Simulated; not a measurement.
# Relaxation around Cu on the Zn site in ZnO

Cu on the Zn site in ZnO, a crystal with space group P6₃mc: charge state +1, in a supercell of 72 atoms whose total spin moment was set to 2 μB. The atoms were relaxed with r²SCAN.

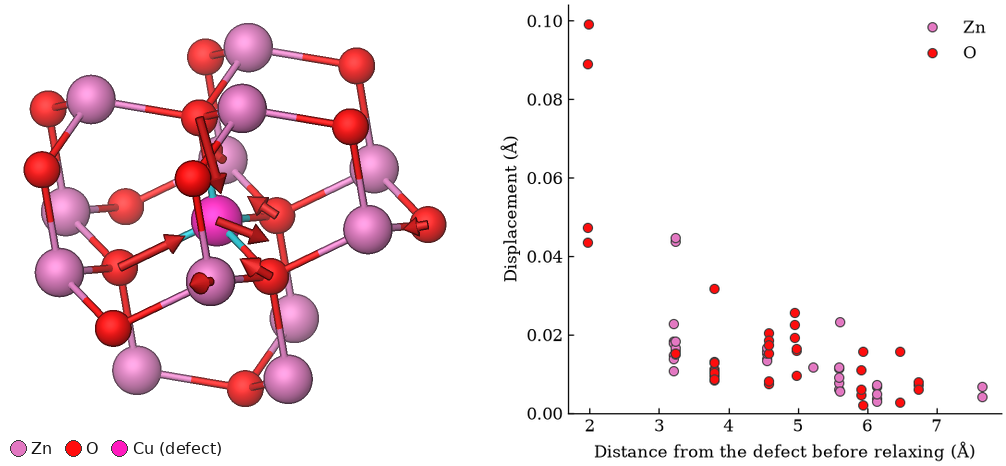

Left: the surroundings of the defect before relaxing, with arrows 15 times as long as the displacements. Right: how far each other atom moves.

The nearest neighbours of the Cu atom are four O. Their distance from it shrinks from 1.97 to 1.92 Å on average. The largest displacement of another atom is 0.10 Å; beyond 4.9 Å, half the shortest distance between a defect and its periodic image, no atom moves by more than 0.03 Å.

Cost of the run (relaxation of atoms, r2SCAN, spin-polarised, Zn35CuO36, 72 atoms, charge +1, k-mesh 1×1×1, cutoff 500 eV): 4.7 min of wall time on 8 threads of Arm Neoverse V2, shared host.
